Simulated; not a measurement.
# Run report: H₂O, geometry relaxation

H₂O, computed with RKS PBE0-D4/def2-TZVP.

Figures and captions count atoms from 1; the log counts them from 0 in places.

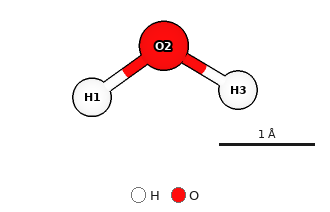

Fig. 1: The structure as given in the input (ball-and-stick view, seen at a tilt; atoms are numbered from 1 in the order of the input). Bond lengths as drawn: H–O 0.96 to 0.97 Å.

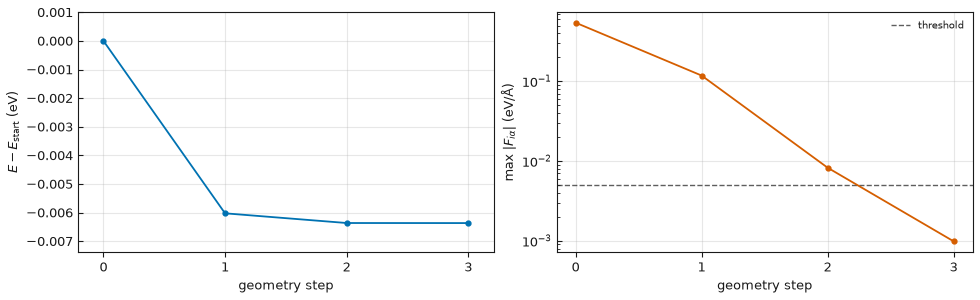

Fig. 2: Progress of the relaxation, step by step (the first geometry is step 0 here and step 1 in the log). Over 3 geometry steps the energy falls by 0.006 eV. Largest force component: 0.54 eV/Å at the start, 0.00099 eV/Å at the end. The largest move after the best rigid fit is that of H3, 0.013 Å. Largest moves by element: H 0.013 Å, O 0.005 Å. Among the contacts that change: O2–H3 0.974 → 0.960 Å. (Atoms are counted from 1 in the order of the input.)

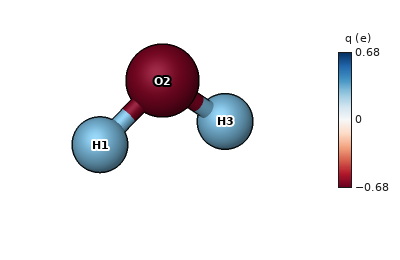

Fig. 3: Mulliken charges, as the colour of each atom (ball-and-stick view, seen at a tilt; atoms are numbered from 1 in the order of the input; Mulliken charges depend strongly on the basis). By element: H +0.32 and O −0.65 e.

The input that produced these results follows, with the program's output.

## Input
```yaml
crystal:
  periodic: [false, false, false]
  atoms:
    - {symbol: H, position_ang: [1.048047, -0.064364, -2.584553]}
    - {symbol: O, position_ang: [1.453355, 0.106277, -1.732258]}
    - {symbol: H, position_ang: [0.910955, 0.798013, -1.312201]}
basis:
  gaussian: {orbitals: def2-TZVP}
hamiltonian: {xc: pbe0, dispersion: d4}
relax: {f_tol: 0.005, max_steps: 200}
```

Launch command:
```bash
dft run in.yaml --threads 8 --pin off --events-out ev --progress --plain --max-ram 19148MiB
```

## Output
```
Functional definition: PBE0
  name "PBE0"
  cite "Adamo & Barone, J. Chem. Phys. 110, 6158 (1999) doi:10.1063/1.478522"
  cite "Perdew, Burke & Ernzerhof, Phys. Rev. Lett. 77, 3865 (1996) doi:10.1103/PhysRevLett.77.3865"
  parent pbe
  parameter a = 0.25
  parameter kappa = 0.804
  parameter beta = 0.06672455060314922
  exchange = (1 - a)*pbe_x(kappa = kappa, mu = beta*pi^2/3) + a*exact_x
  correlation = pbe_c(beta = beta)
239 factors; their error is unknown
mean field evaluation 1: about -2074.4232 eV, gradient 5.0e1 eV
mean field evaluation 2: about -2069.5211 eV, gradient 7.3e1 eV
mean field evaluation 4: about -2078.3231 eV, gradient 1.7e-1 eV
mean field evaluation 8: about -2078.3266 eV, gradient 2.5e-1 eV
mean field -2078.32669440 eV, -76.3770972788 hartree, gradient 3.0e-5 eV, S^2 0.000000; 0 other end points of the search recorded, 0 dependent functions left out
the calculation of the forces begins
reference -2078.32670854 eV, -76.3770977982 hartree; 5, 5 occupied and 38, 38 virtual orbitals, 239 factors
relax step   1: F+E_penalty+E_count = -2078.33096651 eV  Δ(F+E_penalty+E_count) = +0.000e0 eV  max|allowed force component| = 5.433e-1 eV/Å  Δτ_max = 0.0000 Å  (23 SCF iters, accepted)
these checks for a lower state are left out or cut short: starts, cluster_reference, orbital_swaps, neighbouring_geometries, increment
239 factors; their error is unknown
mean field evaluation 16: about -2078.3281 eV, gradient 8.4e-1 eV
mean field -2078.33273431 eV, -76.3773192412 hartree, gradient 1.2e-5 eV, S^2 0.000000; 0 other end points of the search recorded, 0 dependent functions left out
the calculation of the forces begins
reference -2078.33274833 eV, -76.3773197565 hartree; 5, 5 occupied and 38, 38 virtual orbitals, 239 factors
relax step   2: F+E_penalty+E_count = -2078.33699215 eV  Δ(F+E_penalty+E_count) = -6.026e-3 eV  max|allowed force component| = 1.181e-1 eV/Å  Δτ_max = 0.0094 Å  (27 SCF iters, accepted)
these checks for a lower state are left out or cut short: starts, cluster_reference, orbital_swaps, neighbouring_geometries, increment
239 factors; their error is unknown
mean field -2078.33307434 eV, -76.3773317371 hartree, gradient 1.2e-5 eV, S^2 0.000000; 0 other end points of the search recorded, 0 dependent functions left out
the calculation of the forces begins
reference -2078.33308835 eV, -76.3773322520 hartree; 5, 5 occupied and 38, 38 virtual orbitals, 239 factors
relax step   3: F+E_penalty+E_count = -2078.33733075 eV  Δ(F+E_penalty+E_count) = -3.386e-4 eV  max|allowed force component| = 8.259e-3 eV/Å  Δτ_max = 0.0036 Å  (28 SCF iters, accepted)
these checks for a lower state are left out or cut short: starts, cluster_reference, orbital_swaps, neighbouring_geometries, increment
239 factors; their error is unknown
mean field evaluation 32: about -2078.3295 eV, gradient 2.5e-1 eV
mean field -2078.33307680 eV, -76.3773318277 hartree, gradient 1.2e-5 eV, S^2 0.000000; 0 other end points of the search recorded, 0 dependent functions left out
the calculation of the forces begins
reference -2078.33309081 eV, -76.3773323424 hartree; 5, 5 occupied and 38, 38 virtual orbitals, 239 factors
relax step   4: F+E_penalty+E_count = -2078.33733255 eV  Δ(F+E_penalty+E_count) = -1.806e-6 eV  max|allowed force component| = 9.864e-4 eV/Å  Δτ_max = 0.0003 Å  (27 SCF iters, accepted)
239 factors; their error is unknown
mean field -2078.33307680 eV, -76.3773318277 hartree, gradient 1.2e-5 eV, S^2 0.000000; 1 other end points of the search recorded, 0 dependent functions left out
the calculation of the forces begins
reference -2078.33309081 eV, -76.3773323424 hartree; 5, 5 occupied and 38, 38 virtual orbitals, 239 factors
Total energy: -2078.33734656 eV, -76.3774887383 hartree
Atom 0 at     1.045364    -0.059167    -2.579464 Å, force    -0.000511     0.000334    -0.000144 eV/Å
Atom 1 at     1.453677     0.108816    -1.727504 Å, force     0.000986    -0.000522     0.000485 eV/Å
Atom 2 at     0.913316     0.790277    -1.322045 Å, force    -0.000475     0.000188    -0.000341 eV/Å
Dipole moment:    -0.349815     0.189340    -0.164643 e Å
```

## Trajectory as extended XYZ (Å, eV, eV/Å), 4 frames, from step=1 to step=4
```
3
Properties=species:S:1:pos:R:3:forces:R:3 step=1 energy=-2078.33097
H     1.0480   -0.0644   -2.5846   -0.0679   0.0592   0.0061
O     1.4534    0.1063   -1.7323   -0.3066   0.4841   0.3953
H     0.9110    0.7980   -1.3122    0.3745  -0.5433  -0.4014
3
Properties=species:S:1:pos:R:3:forces:R:3 step=2 energy=-2078.33699
H     1.0463   -0.0608   -2.5809   -0.0255   0.0198  -0.0019
O     1.4530    0.1086   -1.7288   -0.0496   0.0983   0.0978
H     0.9130    0.7921   -1.3193    0.0752  -0.1181  -0.0959
3
Properties=species:S:1:pos:R:3:forces:R:3 step=3 energy=-2078.33733
H     1.0452   -0.0590   -2.5793    0.0040  -0.0018   0.0025
O     1.4539    0.1087   -1.7274   -0.0083   0.0045  -0.0038
H     0.9132    0.7902   -1.3223    0.0042  -0.0027   0.0013
3
Properties=species:S:1:pos:R:3:forces:R:3 step=4 energy=-2078.33733
H     1.0454   -0.0592   -2.5795   -0.0005   0.0003  -0.0001
O     1.4537    0.1088   -1.7275    0.0010  -0.0005   0.0005
H     0.9133    0.7903   -1.3220   -0.0005   0.0002  -0.0003
```

## Summary

- outcome: converged
- total energy: −2078.3373 eV
- mean-field energy: −2078.3331 eV
- dispersion energy: −0.0043 eV
- SCF solution under orbital rotations: stable
- largest force (length of the vector) at the end: 0.001 eV/Å
- dipole moment: 2.07 D
- hardware: 8 threads of Arm Neoverse V2, 23 GiB of memory available, shared host
- peak memory: 0.6 GiB

Time and hardware: the PBE0-D4/def2-TZVP relaxation behind this (3 atoms in its input) needed 0.45 s on 8 threads of Arm Neoverse V2. The machine was shared, so the time is rough. The program was a development build.
